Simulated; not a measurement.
AlAs (F-43m): refractive index against wavelength

The refractive index of AlAs (F-43m) below the direct gap (2.05 eV on the mesh) is read from one computed spectrum, n = √(Re ε).

The structure is cubic, space group F-43m (No. 216). Conventional cell: a = 5.661 Å, b = 5.661 Å, c = 5.661 Å, α = 90.00°, β = 90.00°, γ = 90.00°. As on site c is surrounded by 4 Al at 2.45 Å. Around Al on site a lie 4 As at 2.45 Å.

Method: PBE, independent particles, k-mesh 10×10×10 with interpolation inside its cells, Gaussian parameter 0.15 eV.

Launch of the response step: `dft run input.yaml --threads 4 --pin off --max-ram 8192MiB --backend cpu --events-out ev --progress --plain --runs-dir out`. The run took 5 s, on 4 threads of Arm Neoverse V2, with other jobs on the host.

```tsv
wavelength (nm)	photon energy E (eV)	n
3000	0.413	3.1557
2000	0.620	3.1729
1550	0.800	3.1940
1310	0.946	3.2160
1064	1.165	3.2576
850	1.459	?
```

In the single-oscillator model n² − 1 = E₀E_d/(E₀² − E²), so 1/(n² − 1) = E₀/E_d − E²/(E₀E_d) is linear in E².

Working, on the rows shown:

| x = E² (eV²) | y = 1/(n² − 1) |
| --- | --- |
| 0.170801 | 0.111627 |
| 0.384302 | 0.110286 |
| 0.639837 | 0.108676 |
| 0.895757 | 0.107036 |
| 1.35784 | 0.104037 |

Means: x̄ = 0.68971, ȳ = 0.10833. Σ(x − x̄)(y − ȳ) = -0.00546, Σ(x − x̄)² = 0.8539. Slope = -0.00546 / 0.8539 = -0.006395; intercept = ȳ − slope · x̄ = 0.11274. Turned back into n, the line misses the rows shown by at most 0.00033.

Problem. Predict the last column of the withheld row from the fit.

Solution. At x = 2.1276 the line gives y = 0.099138, that is 3.3297. The run gave 3.3335, so the extrapolation is off by 0.0038, 2 % of the range in the table.

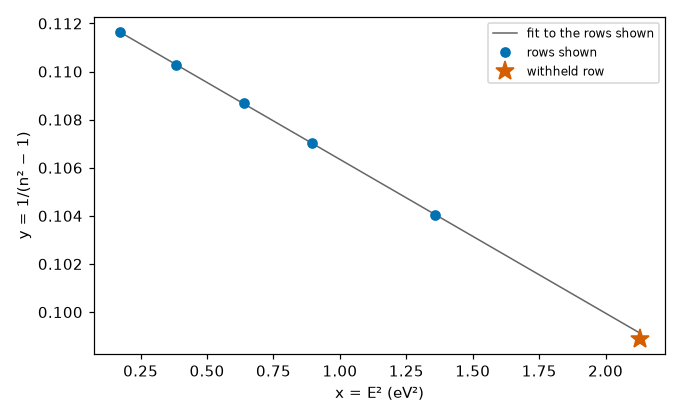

Refitted with all rows, the slope is -0.00651 and the intercept 0.11281. These give E₀ = √(intercept/−slope) = 4.16 eV and E_d = E₀/intercept = 36.9 eV; E₀ is 2.0 times the direct gap. The electronic limit at long wavelengths, without lattice vibrations, is n = √(1 + 1/intercept) = 3.141. Excitons are left out and so are local fields; PBE gaps are as a rule too small. Spin-orbit coupling is left out.

[Logs are printed without paths, hosts, clocks, repeated set-up lines and the standing remarks that a program may print on its own settings, such as how far it seeks lower states.]
